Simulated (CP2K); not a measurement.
The calculation's input:

```
&GLOBAL
  PROJECT ir_scf
  RUN_TYPE ENERGY_FORCE
  PRINT_LEVEL LOW
&END GLOBAL
&FORCE_EVAL
  METHOD QS
  STRESS_TENSOR ANALYTICAL
  &DFT
    BASIS_SET_FILE_NAME BASIS_MOLOPT_UZH
    POTENTIAL_FILE_NAME POTENTIAL_UZH
    &MGRID
      CUTOFF 450
      REL_CUTOFF 60
      NGRIDS 4
    &END MGRID
    &QS
      METHOD GPW
      EPS_DEFAULT 1.0E-10
    &END QS
    &KPOINTS
      SCHEME MONKHORST-PACK 12 12 12
      GAMMA_CENTERED T
      SYMMETRY T
      SYMMETRY_BACKEND SPGLIB
    &END KPOINTS
    &SCF
      SCF_GUESS ATOMIC
      EPS_SCF 1.0E-6
      MAX_SCF 100
      ADDED_MOS 11
      CHOLESKY OFF
      EPS_EIGVAL 1.0E-7
      &DIAGONALIZATION ON
        ALGORITHM STANDARD
      &END DIAGONALIZATION
      &MIXING ON
        METHOD BROYDEN_MIXING
        ALPHA 0.4
        BETA 1.5
        NBUFFER 8
      &END MIXING
      &SMEAR ON
        METHOD FERMI_DIRAC
        ELECTRONIC_TEMPERATURE [K] 580.226
      &END SMEAR
    &END SCF
    &XC
      &XC_FUNCTIONAL
        &GGA_X_PBE
        &END GGA_X_PBE
        &GGA_C_PBE
        &END GGA_C_PBE
      &END XC_FUNCTIONAL
    &END XC
    &PRINT
      &KPOINTS ON
      &END KPOINTS
      &MULLIKEN ON
      &END MULLIKEN
      &MO ON
        ENERGIES T
        OCCUPATION_NUMBERS T
        &EACH
          QS_SCF 0
        &END EACH
        ADD_LAST NUMERIC
      &END MO
      &LOWDIN ON
      &END LOWDIN
      &HIRSHFELD ON
        SHAPE_FUNCTION DENSITY
      &END HIRSHFELD
      &E_DENSITY_CUBE ON
        STRIDE 1
      &END E_DENSITY_CUBE
      &V_HARTREE_CUBE ON
        STRIDE 1
      &END V_HARTREE_CUBE
      &ELF_CUBE ON
        STRIDE 1
      &END ELF_CUBE
    &END PRINT
  &END DFT
  &SUBSYS
    &CELL
      ABC 2.7090675001 2.7362922840 2.7362922840
      ALPHA_BETA_GAMMA 59.3428296713 60.3285851652 60.3285851652
      PERIODIC XYZ
    &END CELL
    &COORD
      Ir  0.0000000000 0.0000000000 0.0000000000
    &END COORD
    &KIND Ir
      BASIS_SET TZVP-MOLOPT-PBE-GTH-q17
      POTENTIAL GTH-PBE-q17
    &END KIND
    &PRINT
      &ATOMIC_COORDINATES ON
      &END ATOMIC_COORDINATES
      &CELL ON
      &END CELL
      &SYMMETRY ON
      &END SYMMETRY
    &END PRINT
  &END SUBSYS
  &PRINT
    &FORCES ON
    &END FORCES
    &STRESS_TENSOR ON
    &END STRESS_TENSOR
  &END PRINT
&END FORCE_EVAL
```

Launched as:

```sh
OMP_NUM_THREADS=1 cp2k.psmp -i ir_scf.inp -o ir_scf.out
```

Below, planes, directions and counts refer to the conventional cell (a = 2.71 Å, b = 2.71 Å, c = 3.91 Å, α = 90.00°, β = 90.00°, γ = 90.00°).

Space group I4/mmm; changed on purpose from its base cell (strain = 0.02).

Theory: CP2K, Kohn-Sham DFT of a periodic cell, PBE, GTH-PBE with UZH-TZVP basis.

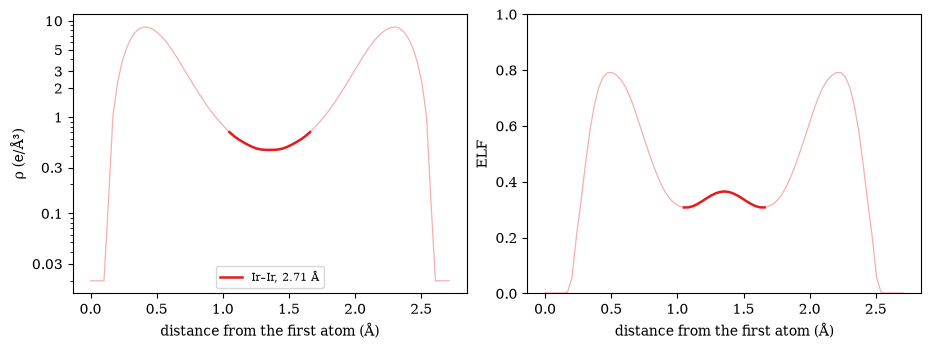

Ir. Valence charge density (pseudo) and ELF along straight lines between neighbouring atoms. Thin, pale parts lie inside the atomic spheres.

The density is the valence pseudo-density of a pseudopotential calculation; it isn't the true density close to the nuclei.

What can be read from the curves?

Answer. Ir–Ir (2.71 Å): ρ at the midpoint is about 0.46 e/Å³; the ELF is about 0.35 at the midpoint.

Cost: the PBE single point behind this took 2.2 min of wall time on one thread of Arm Neoverse V2. The host was shared with other jobs, which can slow a run.
